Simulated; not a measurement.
# Y2C: other elements on the same sites

Aim: put other elements on the sites of Y2C (C → Ge), relax each crystal within the symmetry of the start, and see how size, gap and stability follow.

Computed with an electronic-structure code (DFT r2SCAN, scalar-relativistic, plane waves, PAW, unless a step's input says otherwise).

## Step 1: Starting point

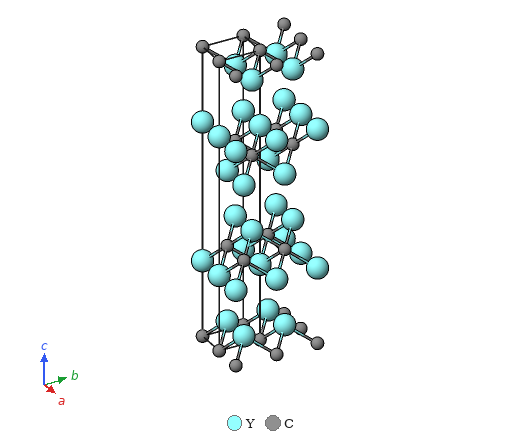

The starting structure, seen slightly off an axis (yttrium teal, carbon grey). 2×2×1 cells are drawn. Atoms on the faces are drawn again on the opposite ones. The cell drawn here is the conventional one.

Structure file:

```cif
data_structure
_symmetry_space_group_name_H-M 'P 1'
_symmetry_Int_Tables_number 1
_cell_length_a 6.4642
_cell_length_b 6.4642
_cell_length_c 6.4642
_cell_angle_alpha 32.523
_cell_angle_beta 32.523
_cell_angle_gamma 32.523
_cell_volume 69.43
loop_
_atom_site_label
_atom_site_type_symbol
_atom_site_fract_x
_atom_site_fract_y
_atom_site_fract_z
_atom_site_occupancy
Y1 Y 0.73975 0.73975 0.73975 1
Y2 Y 0.26025 0.26025 0.26025 1
C1 C 0.00000 0.00000 0.00000 1
```

The structure comes from the Materials Project (structure only).

## Step 2: A first look at the start

input.yaml reads:

```yaml
crystal:
  lattice:
    - [1.8101330064, 1.0450807785, 6.1169218509]
    - [-1.8101330064, 1.0450807785, 6.1169218509]
    - [0.0, -2.090161557, 6.1169218509]
  atoms:
    - { symbol: "Y", position: [0.73974582, 0.73974582, 0.73974582] }
    - { symbol: "Y", position: [0.26025418, 0.26025418, 0.26025418] }
    - { symbol: C, position: [0.0, 0.0, 0.0] }
basis:
  ecutwfc: 500
kpoints:
  mp_grid: { grid: [6, 6, 6] }
hamiltonian:
  xc: r2scan
scf:
  occupations: { method: gaussian, width: 0.1 }
output:
  forces: true
  stress: true
  eigenvalues: true
```

The program printed, shortened:

```text
[...]
SCF converged after 8 iterations
Free energy (F): -7972.397093 eV
[...]
E sigma→0 (E₀):  -7972.391827 eV
Entropy (-TS):   -0.010532 eV (-3.511 meV/atom)
Fermi energy:    9.622466 eV
[...]
--- Forces (eV/Å), atoms counted from 1 ---
  atom   1  Y      0.00000000    -0.00000000     0.15121017
  atom   2  Y      0.00000000     0.00000000    -0.15121017
  atom   3  C      0.00000000     0.00000000     0.00000000
[...]
--- Stress (GPa, compression-positive) ---
        0.160459       0.000000       0.000000
        0.000000       0.160459      -0.000000
        0.000000      -0.000000       0.962910
  P = ⅓ Tr σ = 0.4279 GPa (4.279 kbar)
--- Band table (eV; the first three rows and the last of 32) ---
  k-point 0: bands = ["-34.0924", "-34.0155", "-13.7879", "-13.2590", "-13.2590", "-13.1880", "-13.1880", "-13.1614", "-0.3673", "6.0600", "7.4730", "8.0330", "8.0330", "11.8969", "11.8969", "12.0080", "13.6938"]
[...]
```

Wall time 3.1 s (1 thread of an x86-64 CPU, shared host); peak memory 0.56 GiB.

Read-out: pressure 0.4 GPa, largest force 0.15 eV/Å, gap on this mesh none (metal). The gap decides the next run's mesh: 15×15×15 points.

## Step 3: Relaxing cell and atoms

input.yaml, as its differences from that of step 2:

```diff
@@ -12,3 +12,3 @@
 kpoints:
-  mp_grid: { grid: [6, 6, 6] }
+  mp_grid: { grid: [15, 15, 15] }
 hamiltonian:
@@ -21 +21,6 @@
   eigenvalues: true
+relax:
+  adjacent_minimum: "off"
+  f_tol: 0.005
+  max_steps: 80
+  cell: { stress_tol: 0.05 }
```

The program printed:

```text
Warning: RAYON_NUM_THREADS=1 ignored (pool sized by the plan → 1); use --threads N
basis.fft_grid_basis auto: the FFT boxes are laid along the combinations [[1, 0, -1], [0, 1, -1], [0, 0, 1]] of the cell's own vectors, 3.620, 3.620 and 6.464 Å long. The dense box has 27×27×48 points. Along the cell's own vectors, as sized, it would have 48×48×48, 3.16 times as many. Of the 12 symmetry operations that the crystal satisfies within crystal.symmetry.tolerance (time reversal apart; of a slab, those that keep its plane) the dense box along the cell's own vectors carries 12, and the one as laid loses 8 of those. basis.fft_grid_basis: typed keeps the cell's own vectors: state it where this run's energies or levels are differenced outside the engine with another run's, or held beside a run that keeps those vectors.
Engine: dft, x86_64-unknown-linux-gnu
Pseudopotentials: kind: paw
Pseudopotential: Y, paw, valence charge 11, recommended cutoff 500 eV (meta_gga), Y.paw
Pseudopotential: C, paw, valence charge 4, recommended cutoff 500 eV (meta_gga), C.paw
Functional definition: r2SCAN
  parameter k0 = 0.174
  parameter k1 = 0.065
  parameter a1 = 4.9479
  exchange = r2scan_x(k0 = k0, k1 = k1, a1 = a1)
  correlation = r2scan_c
Crystal: 3 atoms, lattice volume = 69.430 Å³
Basis set: ecut = 500 eV, 1763 PW (Γ), FFT grids on a1−a3, a2−a3, a3, exchange–correlation on 108×108×192 points (64 copies of the dense FFT grid, shifted against one another)
Bands: 17, of which v1, the nominal top of the filled ones, is band 13 counted from 1 (12 counted from 0)
Symmetry: 12 space group operations
Space group: R-3m (ITA 166), of the structure as read, at distance tolerance 4.1e-5 Å
k-points: 344 of 3375
Non-local potential: Y, projectors of the file, l = 0: 3, l = 1: 2, l = 2: 2, l = 3: 1
Non-local potential: C, projectors of the file, l = 0: 2, l = 1: 2, l = 2: 1
PAW form: soft (Blöchl's): semilocal exchange-correlation on the pseudo side does not see the compensation charge
PAW frozen core: Y, regenerated for the run's functional (the file was generated under x = pbe(κ = 0.804, μ = 0.2195149727645171), c = pbe(β = 0.06672455060314922))
PAW frozen core: C, regenerated for the run's functional (the file was generated under x = pbe(κ = 0.804, μ = 0.2195149727645171), c = pbe(β = 0.06672455060314922))
PAW one-centre angular grid: Y, 590 points (default); XC on 160 Gauss nodes
PAW one-centre angular grid: C, 302 points (default); XC on 239 of its mesh's 2573 points in the sphere
Initial density: superposition of atomic densities (neutral atoms: chi_scale 0, normalization atom), corrected by the library's trained network
Initial wavefunctions: pseudopotential atomic-orbital guess
Functional: x = r2scan, c = r2scan; τ floored in thin density (d = 2e-4 eV/Å³)
SCF iter   1: F=—  HF=-7972.313039 eV  |F-HF|=—  |Δ(HF+E_count)|=         —  Δρ=7.02e-3  dr2=4.77e-2  dr2_τ=9.76e-2  ethr=1.77e-3  ⟨swp⟩=4.6  Hψ=27479  notcnv=0
preconditioner: auto → Kerker (q_TF=auto, 2.316 Å⁻¹)  [metal: Δε(μ)=0.006 eV  Ē_g=5.527 eV  σ=0.100 eV  W_gap=0.03  n_scr=16 (ndim 8)  ℏωp=14.1 eV  f_vac=0.000  D(μ)=2.63/eV (n_scr^D=22)]
SCF iter   2: F=—  HF=-7972.391993 eV  |F-HF|=—  |Δ(HF+E_count)|=   7.90e-2  Δρ=4.84e-3  dr2=2.33e-2  dr2_τ=3.65e-4  ethr=1.84e-4  ⟨swp⟩=2.4  Hψ=12579  notcnv=0
SCF iter   3: F=—  HF=-7972.391593 eV  |F-HF|=—  |Δ(HF+E_count)|=   4.01e-4  Δρ=1.69e-3  dr2=5.43e-3  dr2_τ=1.24e-4  ethr=8.95e-5  ⟨swp⟩=2.0  Hψ=7624  notcnv=0
SCF iter   4: F=—  HF=-7972.391056 eV  |F-HF|=—  |Δ(HF+E_count)|=   5.37e-4  Δρ=1.11e-3  dr2=1.62e-3  dr2_τ=1.27e-4  ethr=2.09e-5  ⟨swp⟩=2.0  Hψ=7513  notcnv=0
SCF iter   5: F=—  HF=-7972.390877 eV  |F-HF|=—  |Δ(HF+E_count)|=   1.79e-4  Δρ=3.77e-4  dr2=2.17e-4  dr2_τ=1.84e-6  ethr=6.24e-6  ⟨swp⟩=2.0  Hψ=7330  notcnv=0
SCF iter   6: F=—  HF=-7972.390866 eV  |F-HF|=—  |Δ(HF+E_count)|=   1.06e-5  Δρ=1.34e-4  dr2=2.38e-5  dr2_τ=2.54e-7  ethr=8.33e-7  ⟨swp⟩=2.1  Hψ=6895  notcnv=0
SCF iter   7: F=—  HF=-7972.390866 eV  |F-HF|=—  |Δ(HF+E_count)|=   1.77e-7  Δρ=4.01e-5  dr2=2.12e-6  dr2_τ=6.69e-8  ethr=9.16e-8  ⟨swp⟩=2.2  Hψ=7234  notcnv=0
SCF iter   8: F=-7972.390866 eV  HF=-7972.390866 eV  |F-HF|=1.05e-9  |Δ(HF+E_count)|=   2.52e-7  Δρ=5.93e-6  dr2=3.34e-8  dr2_τ=2.44e-9  ethr=3.85e-10  ⟨swp⟩=3.7  Hψ=25265  notcnv=0
SCF 1 converged in 8 iterations: F = -7972.390866 eV  dr2 = 3.34e-8
relax step   1: F+E_penalty+E_count = -7972.39086606 eV  Δ(F+E_penalty+E_count) = +0.000e0 eV  max|allowed force component| = 9.626e-2 eV/Å  Δτ_max = 0.0000 Å  P = +0.227 GPa  Ω = 69.430 Å³  (8 SCF iters, dr2 threshold 1.00e-7 eV, accepted)
Crystal: 3 atoms, lattice volume = 68.446 Å³
Basis set: ecut = 500 eV, 1745 PW (Γ), FFT grids on a1−a3, a2−a3, a3, exchange–correlation on 108×108×192 points (64 copies of the dense FFT grid, shifted against one another)
Initial density: handed on by an earlier stage of this run
Initial wavefunctions: those handed on with the density
iter 1 solved again at ethr=9.63e-5 eV; its pass at ethr=3.10e-3 eV (dr2=2.50e-2 eV) is discarded
SCF iter   1: F=—  HF=-7972.234707 eV  |F-HF|=—  |Δ(HF+E_count)|=         —  Δρ=4.52e-3  dr2=2.51e-2  dr2_τ=2.53e-1  ethr=9.63e-5  ⟨swp⟩=1.0  Hψ=40009  notcnv=0
preconditioner: auto → Kerker (q_TF=auto, 2.322 Å⁻¹)  [metal: Δε(μ)=0.009 eV  Ē_g=5.323 eV  σ=0.100 eV  W_gap=0.05  n_scr=16 (ndim 8)  ℏωp=14.2 eV  f_vac=0.000  D(μ)=2.20/eV (n_scr^D=16)]
SCF iter   2: F=—  HF=-7972.350685 eV  |F-HF|=—  |Δ(HF+E_count)|=   1.16e-1  Δρ=2.51e-3  dr2=7.98e-3  dr2_τ=2.62e-4  ethr=9.63e-5  ⟨swp⟩=2.0  Hψ=11696  notcnv=0
SCF iter   3: F=—  HF=-7972.349215 eV  |F-HF|=—  |Δ(HF+E_count)|=   1.47e-3  Δρ=5.11e-4  dr2=5.67e-4  dr2_τ=4.43e-5  ethr=3.07e-5  ⟨swp⟩=2.5  Hψ=7988  notcnv=0
SCF iter   4: F=—  HF=-7972.349265 eV  |F-HF|=—  |Δ(HF+E_count)|=   4.98e-5  Δρ=1.94e-4  dr2=1.50e-4  dr2_τ=3.31e-6  ethr=2.18e-6  ⟨swp⟩=2.0  Hψ=7351  notcnv=0
SCF iter   5: F=—  HF=-7972.349233 eV  |F-HF|=—  |Δ(HF+E_count)|=   3.18e-5  Δρ=1.17e-4  dr2=7.33e-6  dr2_τ=8.21e-7  ethr=5.75e-7  ⟨swp⟩=2.0  Hψ=7493  notcnv=0
SCF iter   6: F=—  HF=-7972.349235 eV  |F-HF|=—  |Δ(HF+E_count)|=   2.23e-6  Δρ=1.94e-5  dr2=4.22e-7  dr2_τ=1.57e-8  ethr=2.82e-8  ⟨swp⟩=2.4  Hψ=8994  notcnv=0
SCF iter   7: F=-7972.349235 eV  HF=-7972.349235 eV  |F-HF|=5.53e-9  |Δ(HF+E_count)|=   1.44e-7  Δρ=4.88e-6  dr2=2.72e-8  dr2_τ=6.91e-10  ethr=1.15e-9  ⟨swp⟩=5.2  Hψ=25571  notcnv=0
SCF 2 converged in 7 iterations: F = -7972.349235 eV  dr2 = 2.72e-8
relax step   2: F+E_penalty+E_count = -7972.34923548 eV  Δ(F+E_penalty+E_count) = +4.163e-2 eV  max|allowed force component| = 8.193e-1 eV/Å  Δτ_max = 0.0521 Å  P = -0.490 GPa  Ω = 68.446 Å³  energy of the carried Pulay correction = +1.999e-4 eV  (7 SCF iters, dr2 threshold 3.00e-7 eV, rejected (line search))
Crystal: 3 atoms, lattice volume = 69.596 Å³
Basis set: ecut = 500 eV, 1775 PW (Γ), FFT grids on a1−a3, a2−a3, a3, exchange–correlation on 108×108×192 points (64 copies of the dense FFT grid, shifted against one another)
iter 1 solved again at ethr=9.32e-5 eV; its pass at ethr=3.10e-3 eV (dr2=2.42e-2 eV) is discarded
SCF iter   1: F=—  HF=-7972.258527 eV  |F-HF|=—  |Δ(HF+E_count)|=         —  Δρ=4.48e-3  dr2=2.36e-2  dr2_τ=2.40e-1  ethr=9.32e-5  ⟨swp⟩=1.0  Hψ=39584  notcnv=0
preconditioner: auto → Kerker (q_TF=auto, 2.315 Å⁻¹)  [metal: Δε(μ)=0.004 eV  Ē_g=5.500 eV  σ=0.100 eV  W_gap=0.02  n_scr=16 (ndim 8)  ℏωp=14.1 eV  f_vac=0.000  D(μ)=2.79/eV (n_scr^D=28)]
SCF iter   2: F=—  HF=-7972.392359 eV  |F-HF|=—  |Δ(HF+E_count)|=   1.34e-1  Δρ=2.22e-3  dr2=6.34e-3  dr2_τ=1.97e-4  ethr=9.09e-5  ⟨swp⟩=2.0  Hψ=11696  notcnv=0
SCF iter   3: F=—  HF=-7972.391432 eV  |F-HF|=—  |Δ(HF+E_count)|=   9.27e-4  Δρ=5.44e-4  dr2=5.35e-4  dr2_τ=3.96e-5  ethr=2.44e-5  ⟨swp⟩=2.2  Hψ=7377  notcnv=0
SCF iter   4: F=—  HF=-7972.391435 eV  |F-HF|=—  |Δ(HF+E_count)|=   2.60e-6  Δρ=1.91e-4  dr2=9.97e-5  dr2_τ=1.02e-5  ethr=2.06e-6  ⟨swp⟩=2.0  Hψ=7498  notcnv=0
SCF iter   5: F=—  HF=-7972.391420 eV  |F-HF|=—  |Δ(HF+E_count)|=   1.48e-5  Δρ=1.03e-4  dr2=7.22e-6  dr2_τ=6.04e-7  ethr=3.84e-7  ⟨swp⟩=2.0  Hψ=7562  notcnv=0
SCF iter   6: F=—  HF=-7972.391421 eV  |F-HF|=—  |Δ(HF+E_count)|=   9.05e-7  Δρ=1.65e-5  dr2=1.94e-7  dr2_τ=1.41e-8  ethr=2.78e-8  ⟨swp⟩=2.0  Hψ=7642  notcnv=0
SCF iter   7: F=—  HF=-7972.391421 eV  |F-HF|=—  |Δ(HF+E_count)|=   1.43e-7  Δρ=6.78e-6  dr2=4.87e-8  dr2_τ=3.90e-9  ethr=7.46e-10  ⟨swp⟩=2.2  Hψ=9737  notcnv=0
SCF iter   8: F=—  HF=-7972.391421 eV  |F-HF|=—  |Δ(HF+E_count)|=   6.08e-9  Δρ=1.42e-6  dr2=2.07e-9  dr2_τ=1.24e-10  ethr=1.87e-10  ⟨swp⟩=2.0  Hψ=7691  notcnv=0
SCF iter   9: F=—  HF=-7972.391421 eV  |F-HF|=—  |Δ(HF+E_count)|=  7.00e-11  Δρ=3.58e-7  dr2=8.29e-11  dr2_τ=1.35e-11  ethr=7.95e-12  ⟨swp⟩=2.0  Hψ=7593  notcnv=0
SCF iter  10: F=-7972.391421 eV  HF=-7972.391421 eV  |F-HF|=9.09e-13  |Δ(HF+E_count)|=  8.55e-11  Δρ=6.93e-8  dr2=6.14e-12  dr2_τ=1.50e-13  ethr=1.00e-12  ⟨swp⟩=6.1  Hψ=26128  notcnv=0
SCF 3 converged in 10 iterations: F = -7972.391421 eV  dr2 = 6.14e-12
relax step   3: F+E_penalty+E_count = -7972.39142107 eV  Δ(F+E_penalty+E_count) = -5.550e-4 eV  max|allowed force component| = 4.192e-3 eV/Å  Δτ_max = 0.0016 Å  P = -0.058 GPa  Ω = 69.596 Å³  energy of the carried Pulay correction = -3.348e-5 eV  (10 SCF iters, accepted)
Crystal: 3 atoms, lattice volume = 69.513 Å³
iter 1 solved again at ethr=3.40e-8 eV; its pass at ethr=3.10e-3 eV (dr2=8.84e-6 eV) is discarded
SCF iter   1: F=—  HF=-7972.391289 eV  |F-HF|=—  |Δ(HF+E_count)|=         —  Δρ=1.44e-4  dr2=9.20e-6  dr2_τ=2.40e-4  ethr=3.40e-8  ⟨swp⟩=3.0  Hψ=41886  notcnv=0
preconditioner: auto → Kerker (q_TF=auto, 2.316 Å⁻¹)  [metal: Δε(μ)=0.009 eV  Ē_g=5.450 eV  σ=0.100 eV  W_gap=0.05  n_scr=16 (ndim 8)  ℏωp=14.1 eV  f_vac=0.000  D(μ)=2.65/eV (n_scr^D=22)]
SCF iter   2: F=—  HF=-7972.391515 eV  |F-HF|=—  |Δ(HF+E_count)|=   2.26e-4  Δρ=7.58e-5  dr2=2.71e-6  dr2_τ=2.31e-7  ethr=3.40e-8  ⟨swp⟩=2.0  Hψ=10410  notcnv=0
SCF iter   3: F=—  HF=-7972.391515 eV  |F-HF|=—  |Δ(HF+E_count)|=   6.23e-7  Δρ=2.58e-5  dr2=5.17e-7  dr2_τ=2.83e-8  ethr=1.04e-8  ⟨swp⟩=2.2  Hψ=10054  notcnv=0
SCF iter   4: F=-7972.391516 eV  HF=-7972.391516 eV  |F-HF|=8.32e-9  |Δ(HF+E_count)|=   2.29e-7  Δρ=6.45e-6  dr2=5.02e-8  dr2_τ=1.75e-9  ethr=3.16e-10  ⟨swp⟩=3.0  Hψ=22738  notcnv=0
SCF 4 converged in 4 iterations: F = -7972.391516 eV  dr2 = 5.02e-8
relax step   4: F+E_penalty+E_count = -7972.39151563 eV  Δ(F+E_penalty+E_count) = -9.456e-5 eV  max|allowed force component| = 3.242e-3 eV/Å  Δτ_max = 0.0015 Å  P = -0.006 GPa  Ω = 69.513 Å³  energy of the carried Pulay correction = -1.679e-5 eV  (4 SCF iters, dr2 threshold 8.21e-8 eV, accepted)
Initial wavefunctions: pseudopotential atomic-orbital guess (no wavefunctions were taken with the density)
iter 1 solved again at ethr=1.29e-7 eV; its pass at ethr=3.10e-3 eV (dr2=3.37e-5 eV) is discarded
SCF iter   1: F=—  HF=-7972.391526 eV  |F-HF|=—  |Δ(HF+E_count)|=         —  Δρ=8.07e-6  dr2=5.05e-8  dr2_τ=1.29e-8  ethr=1.29e-7  ⟨swp⟩=3.1  Hψ=42578  notcnv=0
preconditioner: auto → Kerker (q_TF=auto, 2.316 Å⁻¹)  [metal: Δε(μ)=0.009 eV  Ē_g=5.449 eV  σ=0.100 eV  W_gap=0.05  n_scr=16 (ndim 8)  ℏωp=14.1 eV  f_vac=0.000  D(μ)=2.65/eV (n_scr^D=22)]
SCF iter   2: F=—  HF=-7972.391526 eV  |F-HF|=—  |Δ(HF+E_count)|=   8.95e-8  Δρ=5.18e-6  dr2=2.60e-8  dr2_τ=1.58e-9  ethr=1.94e-10  ⟨swp⟩=2.1  Hψ=8629  notcnv=0
SCF iter   3: F=—  HF=-7972.391527 eV  |F-HF|=—  |Δ(HF+E_count)|=   1.76e-8  Δρ=1.50e-6  dr2=3.73e-9  dr2_τ=4.48e-10  ethr=1.00e-10  ⟨swp⟩=2.0  Hψ=7388  notcnv=0
SCF iter   4: F=—  HF=-7972.391527 eV  |F-HF|=—  |Δ(HF+E_count)|=  3.92e-10  Δρ=8.35e-7  dr2=2.18e-10  dr2_τ=8.30e-11  ethr=1.43e-11  ⟨swp⟩=2.0  Hψ=7585  notcnv=0
SCF iter   5: F=-7972.391527 eV  HF=-7972.391527 eV  |F-HF|=0.00e0  |Δ(HF+E_count)|=  8.24e-10  Δρ=7.79e-8  dr2=1.14e-11  dr2_τ=1.78e-12  ethr=1.00e-12  ⟨swp⟩=4.0  Hψ=28391  notcnv=0
SCF 5 converged in 5 iterations: F = -7972.391527 eV  dr2 = 1.14e-11
relax step   5: F+E_penalty+E_count = -7972.39152651 eV  Δ(F+E_penalty+E_count) = -1.087e-5 eV  max|allowed force component| = 3.118e-3 eV/Å  Δτ_max = 0.0000 Å  P = -0.006 GPa  Ω = 69.513 Å³  stress off target by 1.77e-2 GPa  SCF on the basis re-selected at this cell (its energy is not comparable with the rows above)  (5 SCF iters)
basis re-selected at this cell: Δ(F+E_penalty+E_count) = -1.087e-5 eV, ΔP = -0.001 GPa vs the last step (what re-selecting the basis moved, of the pressure what is left beyond the Pulay correction that the steps carried, after the strain that the cell walked since its last selection, with what the two solves' SCF thresholds leave and, on support functions, any second-order correction that the steps lacked; it is no measure of the basis error at this ecutwfc). This SCF's stress stands 1.77e-2 GPa from its target on what of the cell is left free (relax.cell.stress_tol is 5.00e-2 GPa) and its largest allowed force component is 3.12e-3 eV/Å (relax.f_tol is 5.00e-3 eV/Å): within both
SCF converged after 5 iterations
Free energy (F): -7972.391527 eV
Harris-Foulkes:  -7972.391527 eV  (|F-HF|=0.00e0)
Internal energy: -7972.378286 eV  (E = F + TS)
E sigma→0 (E₀):  -7972.384906 eV
Entropy (-TS):   -0.013240 eV (-4.413 meV/atom)
Fermi energy:    9.609459 eV
--- Per-component energies (eV) ---
  E_band       = -234.556575
  E_kinetic    = 696.844005
  E_local      = -1437.716457  (includes V_loc(G=0)·N_el)
  E_nonlocal   = 125.086091
  E_hartree    = 484.113013
  E_xc         = -383.900539
  E_vxc        = -509.661295  (∫ρ·V_xc dr)
  E_paw        = -5783.342966  (= ΣΔE_a)
  E_vpaw       = -104.788468  (= ΣTr[D̂ρ^β])
  E_aug_tail   = 0.000010  (compensation charges beyond the density's cutoff)
  E_vtau       = 27.453453  (kinetic-family band-sum trace: ∫τ·v_τ [+ j·A + Jᵃ·Aᵃ] dr)
  E_ewald      = -1673.128763
  E_core_change = -0.332681  (= ΣΔE_core)
  E_smearing   = -0.013240  (= −TS)
  E_closure    = 0.000000  (closes the sum)
  Σ components = -7972.391527   (vs F -7972.391527, Δ=0.00e0)
--- Forces (eV/Å), atoms counted from 1 ---
  atom   1  Y      0.00000000    -0.00000000     0.00311793
  atom   2  Y     -0.00000000     0.00000000    -0.00311793
  atom   3  C     -0.00000000     0.00000000    -0.00000000
  max |Σ_I F_I| component: 4.63e-18 eV/Å
--- Stress (GPa, compression-positive) ---
       -0.000199       0.000000      -0.000000
        0.000000      -0.000199      -0.000000
       -0.000000      -0.000000      -0.017696
  P = ⅓ Tr σ = -0.0060 GPa (-0.060 kbar)
--- Band table (eV; the first three rows and the last of 344) ---
  k-point 0: bands = ["-34.0976", "-34.0231", "-13.7860", "-13.2644", "-13.2644", "-13.1959", "-13.1959", "-13.1690", "-0.3573", "6.0620", "7.4376", "8.0671", "8.0671", "11.9060", "11.9060", "11.9616", "13.6834"]
  k-point 1: bands = ["-34.0950", "-34.0220", "-13.7783", "-13.2882", "-13.2709", "-13.2150", "-13.1986", "-13.1688", "-0.3213", "6.1431", "7.2620", "8.0855", "8.2333", "11.7277", "11.9683", "12.0064", "13.1022"]
  k-point 2: bands = ["-34.0874", "-34.0189", "-13.7572", "-13.3517", "-13.2886", "-13.2674", "-13.2068", "-13.1725", "-0.2238", "6.3745", "6.9907", "8.1319", "8.4685", "11.2991", "12.1406", "12.1458", "12.4320"]
  k-point 343: bands = ["-34.0871", "-34.0300", "-13.6794", "-13.3119", "-13.2640", "-13.2527", "-13.2178", "-13.2057", "-0.2225", "5.5350", "7.9995", "8.1315", "8.7363", "10.7897", "11.7975", "12.1728", "13.2183"]
--- Relaxed structure (4 steps of the walk, 3 accepted, 1 SCFs on fresh bases) ---
  F+E_penalty+E_count = -7972.39152651 eV   max|allowed force component| = 3.118e-3 eV/Å   (the final SCF, on the basis selected at the relaxed cell)
  cell:  # Å, volume = 69.5128 Å³
    - [1.8088978503847695, 1.0443676608561823, 6.132619846996484]
    - [-1.8088978503847695, 1.0443676608561823, 6.132619846996484]
    - [-5.215329714267443e-35, -2.0887353217123645, 6.132619846996484]
  atoms:
    - { symbol: Y, position: [0.739916293569288, 0.739916293569288, 0.739916293569288] }
    - { symbol: Y, position: [0.2600837064307122, 0.2600837064307122, 0.2600837064307122] }
    - { symbol: C, position: [-1.4260483088489237e-35, -1.426048328381337e-35, 2.677178417528352e-35] }
```

It took 2.1 min on 1 thread of an x86-64 CPU, shared host; peak memory 0.9 GiB.

Step by step:

```csv
step,energy from step 1 (eV/cell),largest force component (eV/Å),pressure (GPa),volume (Å³)
1,0.0000,0.0963,0.23,69.43
2,0.0416,0.8193,-0.49,68.45
3,-0.0006,0.0042,-0.06,69.60
4,-0.0006,0.0032,-0.01,69.51
5,-0.0007,0.0031,-0.01,69.51
```

Step 1 is the start. Step 5 repeats the geometry before it on a plane-wave basis chosen anew for that cell, so its energy need not be comparable with the rows above. The walk judges its steps with a correction for the finite basis (Pulay term) that this column leaves out, so accepted steps can climb here and lower ones be refused.

Lengths and angles in the start's conventional setting:

|  | before | after | change |
| --- | --- | --- | --- |
| a (Å) | 3.620 | 3.618 | -0.1 % |
| b (Å) | 3.620 | 3.618 | -0.1 % |
| c (Å) | 18.351 | 18.398 | +0.3 % |
| volume (Å³/atom) | 23.14 | 23.17 | +0.1 % |
| shortest distance (Å) | 2.483 | 2.486 | +0.1 % |
| space group (0.01 Å) | R-3m | R-3m | same |

The run keeps the 12 symmetry operations of the start, so it could not have lowered the symmetry.

## Step 4: Swap C → Ge

Y2Ge starts from the relaxed positions of Y2C, with all lengths scaled by 1.066, a guess from tabulated radii.

## Step 5: Quick check of gap, pressure and forces (Y2Ge)

input.yaml reads:

```yaml
crystal:
  lattice:
    - [1.9278476108, 1.113043337, 6.5358895293]
    - [-1.9278476108, 1.113043337, 6.5358895293]
    - [0.0, -2.2260866741, 6.5358895293]
  atoms:
    - { symbol: "Y", position: [0.7399162936, 0.7399162936, 0.7399162936] }
    - { symbol: "Y", position: [0.2600837064, 0.2600837064, 0.2600837064] }
    - { symbol: Ge, position: [0.0, 0.0, 0.0] }
basis:
  ecutwfc: 500
kpoints:
  mp_grid: { grid: [6, 6, 6] }
hamiltonian:
  xc: r2scan
scf:
  occupations: { method: gaussian, width: 0.1 }
output:
  forces: true
  stress: true
  eigenvalues: true
```

The program printed, shortened:

```text
[...]
SCF converged after 9 iterations
Free energy (F): -12023.163114 eV
[...]
E sigma→0 (E₀):  -12023.155619 eV
Entropy (-TS):   -0.014990 eV (-4.997 meV/atom)
Fermi energy:    9.368166 eV
[...]
--- Forces (eV/Å), atoms counted from 1 ---
  atom   1  Y      0.00000000    -0.00000000     2.77867365
  atom   2  Y     -0.00000000     0.00000000    -2.77867365
  atom   3  Ge     0.00000000     0.00000000     0.00000000
[...]
--- Stress (GPa, compression-positive) ---
       15.491866       0.000000       0.000000
        0.000000      15.491866       0.000000
        0.000000       0.000000      12.363055
  P = ⅓ Tr σ = 14.4489 GPa (144.489 kbar)
--- Band table (eV; the first three rows and the last of 32) ---
[... band rows left out ...]
[...]
```

Run time: 5.6 s. Hardware: 1 thread of an x86-64 CPU, shared host; peak memory 0.66 GiB.

The probe gives pressure 14.4 GPa, largest force 2.78 eV/Å, gap on this mesh none (metal). With stress or forces this large, a rough relaxation on a coarse mesh goes ahead of the careful one.

(Part 1 of 3 ends here.)
